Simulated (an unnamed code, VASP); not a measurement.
# PbS in two plane-wave programs

Aim: how closely do two programs agree when they are given the same cell, functional and k mesh? The cell comes out of the VASP series on this material, whose earlier steps may have relaxed, scaled or displaced it; both programs get it as it stands.

Calculated with the unnamed code; plane waves, with VASP 6.6.1 beside it; single point at LDA, single point at LDA, spin-orbit coupling and band structure at LDA.

### 1. The structure

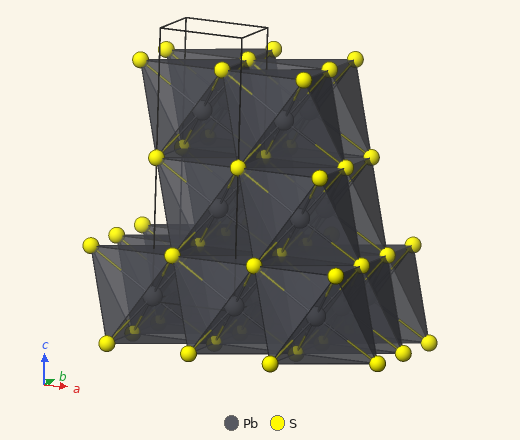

The starting structure, seen slightly off an axis (lead dark grey, sulfur yellow). 2×2×1 cells are drawn. This picture shows the conventional cell, with its axes. Some periodic images of atoms are drawn too.

As a file:

```cif
data_structure
_symmetry_space_group_name_H-M 'R3m:H'
_symmetry_Int_Tables_number 160
_cell_length_a 4.2253
_cell_length_b 4.2253
_cell_length_c 10.3557
_cell_angle_alpha 90.000
_cell_angle_beta 90.000
_cell_angle_gamma 120.000
_cell_volume 160.12
loop_
_atom_site_label
_atom_site_type_symbol
_atom_site_symmetry_multiplicity
_atom_site_Wyckoff_symbol
_atom_site_fract_x
_atom_site_fract_y
_atom_site_fract_z
_atom_site_occupancy
Pb1 Pb 3 a 0.00000 0.00000 0.01943 1
S1 S 3 a 0.33333 0.66667 0.19163 1
```

### 2. The unnamed code: single point, LDA

The unnamed code runs on its default PAW (the set named soft_2) files.

A single point gives forces, pressure and levels at one fixed geometry, so differences don't come from the geometry; what else differs is listed under the comparison.

input.yaml

```yaml
crystal:
  lattice:
    - [2.112662017, 1.219745984, 3.451916]
    - [-2.112662017, 1.219745984, 3.451916]
    - [0.0, -2.439491968, 3.451916]
  atoms:
    - { symbol: Pb, position: [0.019434, 0.019434, 0.019434] }
    - { symbol: S, position: [0.524964, 0.524964, 0.524964] }
hamiltonian:
  xc: lda
  pseudopotentials: { kind: paw }
kpoints:
  mp_grid: { grid: [8, 8, 8] }
scf:
  occupations: { method: gaussian, width: 0.02 }
  n_extra_bands: 4
output:
  forces: true
  stress: true
  eigenvalues: true
```

The run is started by

```bash
dft run input.yaml --threads 2 --pin off --max-ram 4608MiB --backend cpu --events-out ev --progress --plain --runs-dir out
```

Numbers of over 12 decimals in the logs are rounded to 6 here.

The program printed:

```text
scf.n_extra_bands = 4 over 10 filled bands (N_el = 20.0): the run solves 14 bands
Engine: dft, aarch64-unknown-linux-gnu
Pseudopotentials: kind: paw
Pseudopotential: Pb, paw, valence charge 14, recommended cutoff 420 eV (normal), Pb.paw
Pseudopotential: S, paw, valence charge 6, recommended cutoff 420 eV (normal), S.paw
Functional definition: SPW92
  exchange = slater_x
  correlation = pw_c
Crystal: 2 atoms, lattice volume = 53.372 Å³
Basis set: ecut = 420 eV, 1037 PW (Γ)
Bands: 14, of which v1, the nominal top of the filled ones, is band 10 counted from 1 (9 counted from 0)
Symmetry: 6 space group operations
Space group: R3m (ITA 160), of the structure as read, at distance tolerance 3.8e-5 Å
k-points: 65 of 512 (time reversal used)
Non-local potential: Pb, projectors of the file, l = 0: 2, l = 1: 2, l = 2: 2, l = 3: 2
Non-local potential: S, projectors of the file, l = 0: 2, l = 1: 2, l = 2: 2
PAW form: soft (Blöchl's): semilocal exchange-correlation on the pseudo side does not see the compensation charge
PAW frozen core: Pb, regenerated for the run's functional, and the local potential with it (the file was generated under x = pbe(κ = 0.804, μ = 0.219515), c = pbe(β = 0.066725))
PAW frozen core: S, regenerated for the run's functional, and the local potential with it (the file was generated under x = pbe(κ = 0.804, μ = 0.219515), c = pbe(β = 0.066725))
PAW one-centre angular grid: Pb, 590 points (default); XC on 64 Gauss nodes
PAW one-centre angular grid: S, 110 points (default); XC on 64 Gauss nodes
Initial density: superposition of atomic densities (neutral atoms: chi_scale 0, normalization atom), corrected by the library's trained network
Initial wavefunctions: pseudopotential atomic-orbital guess
Functional: x = slater, c = lda
SCF iter   1: F=—  HF=-12472.921360 eV  |F-HF|=—  |Δ(HF+E_count)|=         —  Δρ=5.58e-3  dr2=2.36e-2  ethr=1.77e-3  ⟨swp⟩=6.4  Hψ=5543  notcnv=0
preconditioner: auto → none  [insulator: Δε(μ)=0.264 eV  Ē_g=15.214 eV  σ=0.020 eV  W_gap=1.00  n_scr=14 (ndim 8)  ℏωp=22.7 eV  f_vac=0.001  D(μ)=0.00/eV (n_scr^D=0)  ε∞_Penn≈3.2]
SCF iter   2: F=—  HF=-12472.914027 eV  |F-HF|=—  |Δ(HF+E_count)|=   7.33e-3  Δρ=2.48e-3  dr2=5.03e-3  ethr=1.18e-4  ⟨swp⟩=2.1  Hψ=1678  notcnv=0
SCF iter   3: F=—  HF=-12472.912522 eV  |F-HF|=—  |Δ(HF+E_count)|=   1.50e-3  Δρ=2.85e-4  dr2=5.60e-5  ethr=2.52e-5  ⟨swp⟩=2.2  Hψ=1258  notcnv=0
SCF iter   4: F=—  HF=-12472.912514 eV  |F-HF|=—  |Δ(HF+E_count)|=   8.14e-6  Δρ=8.73e-5  dr2=5.62e-6  ethr=2.80e-7  ⟨swp⟩=3.0  Hψ=1556  notcnv=0
SCF iter   5: F=—  HF=-12472.912512 eV  |F-HF|=—  |Δ(HF+E_count)|=   1.87e-6  Δρ=2.49e-5  dr2=1.54e-7  ethr=2.81e-8  ⟨swp⟩=2.0  Hψ=1560  notcnv=0
SCF iter   6: F=-12472.912512 eV  HF=-12472.912512 eV  |F-HF|=5.59e-9  |Δ(HF+E_count)|=   1.16e-7  Δρ=5.68e-6  dr2=1.43e-8  ethr=5.00e-10  ⟨swp⟩=5.1  Hψ=4084  notcnv=0
SCF 1 converged in 6 iterations: F = -12472.912512 eV  dr2 = 1.43e-8
  greatest PAW one-centre occupation: 0.982 electrons in one spin orbital (limit 2), on the Pb atom at site 0 (counted from 0), in its partial waves of l = 2
SCF converged after 6 iterations
Free energy (F): -12472.912512 eV
Harris-Foulkes:  -12472.912512 eV  (|F-HF|=5.59e-9)
Internal energy: -12472.912512 eV  (E = F + TS)
E sigma→0 (E₀):  -12472.912512 eV
Fermi energy:    7.892695 eV
--- Per-component energies (eV) ---
  E_band       = -66.363754
  E_kinetic    = 393.251282
  E_local      = -1243.294895  (includes V_loc(G=0)·N_el)
  E_nonlocal   = 383.567720
  E_hartree    = 479.587195
  E_xc         = -315.401185
  E_vxc        = -221.104003  (∫ρ·V_xc dr)
  E_paw        = -10668.927028  (= ΣΔE_a)
  E_vpaw       = -337.953643  (= ΣTr[D̂ρ^β])
  E_aug_tail   = 0.000046  (compensation charges beyond the density's cutoff)
  E_ewald      = -1501.771131
  E_core_change = 0.075484  (= ΣΔE_core)
  E_smearing   = -0.000000  (= −TS)
  E_closure    = 0.000000  (closes the sum)
  Σ components = -12472.912512   (vs F -12472.912512, Δ=0.00e0)
--- Forces (eV/Å), atoms counted from 1 ---
  atom   1  Pb     0.00000000     0.00000000    -0.00524584
  atom   2  S      0.00000000    -0.00000000     0.00524537
  max |Σ_I F_I| component: 4.77e-7 eV/Å
--- Stress (GPa, compression-positive) ---
       -3.715416       0.000000       0.000000
        0.000000      -3.715416       0.000000
        0.000000       0.000000      -3.693754
  P = ⅓ Tr σ = -3.7082 GPa (-37.082 kbar)
--- Band table (eV; the first three rows and the last of 65) ---
  k-point 0: bands = [... 6 lower, 1.6107, 5.7358, 5.7358, 5.7396, 12.7481, 12.7729, 12.7729, 14.4748]
  k-point 1: bands = [... 6 lower, 1.1996, 5.7759, 5.7788, 6.0314, 11.5925, 12.0494, 12.0504, 14.3580]
  k-point 2: bands = [... 6 lower, 0.2900, 5.8905, 5.8937, 6.6244, 10.0074, 10.8890, 10.8911, 14.5150]
  k-point 64: bands = [... 6 lower, -1.0406, 6.1229, 6.1229, 7.6852, 8.1001, 9.6648, 9.6648, 16.2245]
```

Run time: 4.3 s. Hardware: 2 threads of Arm Neoverse N1, shared host; peak memory 0.33 GiB; 8.1 s of CPU time.

The run ends at a pressure of -3.71 GPa, with forces up to 0.0052 eV/Å.

### 3. VASP: single point, LDA

The same cell, functional (in two slightly different forms), mesh and smearing now go to VASP, with its own data sets and cutoff.

Lines of VASP's logs that name or quote its potential files are left out.

INCAR

```
SYSTEM = PbS
PREC = Accurate
ENCUT = 400
EDIFF = 1E-08
NELM = 100
ISMEAR = 0
SIGMA = 0.02
LREAL = .FALSE.
ALGO = Normal
GGA = CA
NBANDS = 16
LORBIT = 11
LWAVE = .FALSE.
LCHARG = .FALSE.
KPAR = 4
```

POSCAR

```
PbS
1.0
    2.1126620170      1.2197459840      3.4519160000
   -2.1126620170      1.2197459840      3.4519160000
    0.0000000000     -2.4394919680      3.4519160000
Pb S
1 1
Direct
    0.0194340000      0.0194340000      0.0194340000
    0.5249640000      0.5249640000      0.5249640000
```

KPOINTS

```
Automatic mesh
0
Gamma
8 8 8
0 0 0
```

KPOINTS_OPT

```
points round the band edges
26
Reciprocal
  0.5000000000  -0.0000000000   0.0000000000 1
  0.5000000000  -0.0000000000   0.0000000000 1
  0.4973100752   0.0026899248   0.0000000000 1
  0.5026899248  -0.0026899248  -0.0000000000 1
  0.4984469712  -0.0015530288   0.0031060576 1
  0.5015530288   0.0015530288  -0.0031060576 1
  0.4956048840  -0.0043951160  -0.0043951160 1
  0.5043951160   0.0043951160   0.0043951160 1
  0.4899127819   0.0100872181   0.0000000000 1
  0.5100872181  -0.0100872181  -0.0000000000 1
  0.4941761419  -0.0058238581   0.0116477162 1
  0.5058238581   0.0058238581  -0.0116477162 1
  0.4835183152  -0.0164816848  -0.0164816848 1
  0.5164816848   0.0164816848   0.0164816848 1
  0.4973100752   0.0026899248   0.0000000000 1
  0.5026899248  -0.0026899248  -0.0000000000 1
  0.4984469712  -0.0015530288   0.0031060576 1
  0.5015530288   0.0015530288  -0.0031060576 1
  0.4956048840  -0.0043951160  -0.0043951160 1
  0.5043951160   0.0043951160   0.0043951160 1
  0.4899127819   0.0100872181   0.0000000000 1
  0.5100872181  -0.0100872181  -0.0000000000 1
  0.4941761419  -0.0058238581   0.0116477162 1
  0.5058238581   0.0058238581  -0.0116477162 1
  0.4835183152  -0.0164816848  -0.0164816848 1
  0.5164816848   0.0164816848   0.0164816848 1
```

Potentials, in the order of the species: Pb_d and S (LDA family, release 64).

The run is started by

```bash
mpirun -np 4 vasp_std
```

The program printed:

```text
[banner, memory and clock lines left out]
running    4 mpi-ranks, on    1 nodes
 distrk:  each k-point on    1 cores,    4 groups
 distr:  one band on    1 cores,    1 groups

 POSCAR found type information on POSCAR PbS
 POSCAR found :  2 types and       2 ions
 LDA part: xc-table for (Slater(with rela. corr.)+CA(PZ))
 , standard interpolation
 POSCAR, INCAR and KPOINTS ok, starting setup
 FFT: planning ... GRIDC
 FFT: planning ... GRID_SOFT
 FFT: planning ... GRID
 WAVECAR not read
 entering main loop
       N       E                     dE             d eps       ncg     rms          rms(c)
DAV:   1     0.140838676265E+03    0.14084E+03   -0.82202E+03  2080   0.112E+03
DAV:   2    -0.203538313950E+00   -0.14104E+03   -0.13690E+03  2304   0.298E+02
DAV:   3    -0.102141211982E+02   -0.10011E+02   -0.99586E+01  2752   0.841E+01
DAV:   4    -0.104210707476E+02   -0.20695E+00   -0.20691E+00  2624   0.145E+01
DAV:   5    -0.104303563999E+02   -0.92857E-02   -0.92853E-02  3032   0.274E+00    0.432E+00
DAV:   6    -0.997067509580E+01    0.45968E+00   -0.14672E+00  3232   0.825E+00    0.304E+00
DAV:   7    -0.996360818624E+01    0.70669E-02   -0.10417E-01  2672   0.169E+00    0.169E+00
DAV:   8    -0.995966976443E+01    0.39384E-02   -0.11994E-02  2680   0.109E+00    0.230E-01
DAV:   9    -0.995931403527E+01    0.35573E-03   -0.24513E-03  3192   0.376E-01    0.803E-02
DAV:  10    -0.995933711954E+01   -0.23084E-04   -0.14557E-04  2552   0.722E-02    0.495E-02
DAV:  11    -0.995933379021E+01    0.33293E-05   -0.14971E-05  2936   0.415E-02    0.844E-03
DAV:  12    -0.995933371858E+01    0.71632E-07   -0.72813E-07  2992   0.109E-02    0.351E-03
DAV:  13    -0.995933369438E+01    0.24202E-07   -0.17671E-07  2576   0.218E-03    0.102E-03
DAV:  14    -0.995933369715E+01   -0.27701E-08   -0.86151E-09  2184   0.901E-04
   1 F= -.99593337E+01 E0= -.99593337E+01  d E =-.112977E-25
 Start KPOINTS_OPT (optional k-point list driver)
k-point batch [1-26\26]
       N       E                     dE             ncg
DAV:   1     0.201946138582E+04   -0.12256E+05      840
DAV:   2    -0.151745893413E+04   -0.35369E+04      952
DAV:   3    -0.177453675239E+04   -0.25708E+03     1136
DAV:   4    -0.177992668117E+04   -0.53899E+01     1032
DAV:   5    -0.178016097296E+04   -0.23429E+00     1240
DAV:   6    -0.178017083119E+04   -0.98582E-02     1152
DAV:   7    -0.178017088668E+04   -0.55484E-04     1208
DAV:   8    -0.178017088781E+04   -0.11268E-05     1224
DAV:   9    -0.178017088781E+04   -0.62271E-08      952
```

OUTCAR, selected parts (step 3):

```text
ion  position               nearest neighbor table
   1  0.019  0.019  0.019-   2 2.96   2 2.96   2 2.96   2 3.02   2 3.02   2 3.02
   2  0.525  0.525  0.525-   1 2.96   1 2.96   1 2.96   1 3.02   1 3.02   1 3.02

  LATTYP: Found a trigonal (rhomboedric) cell.
 ALAT       =     4.2269191067
 COS(alpha) =     0.5003772895

 Subroutine GETGRP returns: Found  6 space group operations
 (whereof  6 operations were pure point group operations)

The static configuration has the point symmetry C_3v.

 Found     65 irreducible k-points:

   k-points           NKPTS =     65   k-points in BZ     NKDIM =     65   number of bands    NBANDS=     16

   dimension x,y,z NGX =    28 NGY =   28 NGZ =   28
   dimension x,y,z NGXF=    56 NGYF=   56 NGZF=   56

   ENCUT  =  400.0 eV  29.40 Ry    5.42 a.u.   6.89  6.89  6.89*2*pi/ulx,y,z

   NELECT =      20.0000    total number of electrons

 k-points in reciprocal lattice and weights: Automatic mesh
   0.00000000  0.00000000  0.00000000       0.002
   0.12500000  0.00000000  0.00000000       0.012
   0.25000000  0.00000000  0.00000000       0.012
   0.37500000  0.00000000 -0.00000000       0.012
   0.50000000  0.00000000  0.00000000       0.006
   0.12500000  0.12500000  0.00000000       0.012
   0.25000000  0.12500000  0.00000000       0.023
   0.37500000  0.12500000  0.00000000       0.023
   0.50000000  0.12500000  0.00000000       0.023
[...]
-0.37500000  0.50000000  0.37500000       0.012
   0.50000000  0.50000000  0.50000000       0.002

 average (electrostatic) potential at core
       1 -91.9303       2 -86.2898

 E-fermi :   5.4310

 k-point     1 :       0.0000    0.0000    0.0000
  band No.  band energies     occupation
    ...
      6      -8.0742      2.00000
      7      -0.8221      2.00000
      8       3.2447      2.00000
      9       3.2447      2.00000
     10       3.2485      2.00000
     11      10.2695      0.00000
     12      10.2944      0.00000
     13      10.2944      0.00000
     14      12.0070      0.00000
     15      12.0070      0.00000
    ...

 k-point     2 :       0.1250    0.0000    0.0000
  band No.  band energies     occupation
    ...
      6      -7.9426      2.00000
      7      -1.2388      2.00000
      8       3.2846      2.00000
      9       3.2875      2.00000
     10       3.5464      2.00000
     11       9.1155      0.00000
     12       9.5715      0.00000
     13       9.5725      0.00000
     14      11.8799      0.00000
     15      12.3604      0.00000
    ...

 k-point     3 :       0.2500    0.0000    0.0000
  band No.  band energies     occupation
    ...
      6      -7.5764      2.00000
      7      -2.1560      2.00000
      8       3.3986      2.00000
      9       3.4018      2.00000
     10       4.1480      2.00000
     11       7.5310      0.00000
     12       8.4100      0.00000
     13       8.4121      0.00000
     14      12.0325      0.00000
     15      13.2029      0.00000
    ...

  Total       -1.2233650     -1.2233650     -1.2167133      0.0000000      0.0000000      0.0000000
  in kB      -36.7244879    -36.7244879    -36.5248070      0.0000000      0.0000000      0.0000000
  external PRESSURE =     -36.6579276 kB  Pullay stress =       0.0000000 kB

  energy-cutoff  :      400.00
  volume of cell :       53.37
      direct lattice vectors                 reciprocal lattice vectors
     2.112662017  1.219745984  3.451916000     0.236668239  0.136640472  0.096564729
    -2.112662017  1.219745984  3.451916000    -0.236668239  0.136640472  0.096564729
     0.000000000 -2.439491968  3.451916000     0.000000000 -0.273280943  0.096564729

 POSITION                                       TOTAL-FORCE (eV/Angst)
 -----------------------------------------------------------------------------------
      0.00000      0.00000      0.20125         0.000000      0.000000     -0.003481
      0.00000      0.00000      5.43639         0.000000      0.000000      0.003481
 -----------------------------------------------------------------------------------
    total drift:                                0.000000     -0.000000      0.000421

  FREE ENERGIE OF THE ION-ELECTRON SYSTEM (eV)
  ---------------------------------------------------
  free  energy   TOTEN  =        -9.9593336971 eV

  energy  without entropy=       -9.9593336971  energy(sigma->0) =       -9.95933370

 total charge
# of ion       s       p       d       tot
------------------------------------------
    1        1.480   0.515   9.838  11.834
    2        1.351   2.306   0.000   3.657
--------------------------------------------------
tot          2.832   2.821   9.838  15.491

[... 3 further parts left out ...]
```

The run ends at a pressure of -3.67 GPa, with forces up to 0.0035 eV/Å.

### 4. Differences

Known differences besides the PAW data sets themselves: the two LDA forms differ slightly; the cutoff is 420 eV in the unnamed code and 400 eV in VASP; the unnamed code makes its cores anew for this functional, VASP keeps those of its LDA data sets. Total energies have different zeros and are not compared.

Both answers:

| quantity | unnamed code | VASP | difference |
| --- | --- | --- | --- |
| pressure (GPa) | -3.71 | -3.67 | -0.04 |
| gap on the k mesh (eV) | 0.327 | 0.305 | +0.022 |

The unnamed code's pressure holds a Pulay correction of 0.02 GPa; VASP's holds none.

(Continued in part 2 of 2.)

[Lines on the potential files, build, host, timing and source positions are cut from VASP's logs without a mark.]

[Logs are printed without paths, hosts, clocks, repeated set-up lines and the standing remarks that a program may print on its own settings, such as how far it seeks lower states.]

[Hosts, paths, dates, database ids (printed as entryN), source tags and the programs' standing remarks are cut or masked in the printed files.]
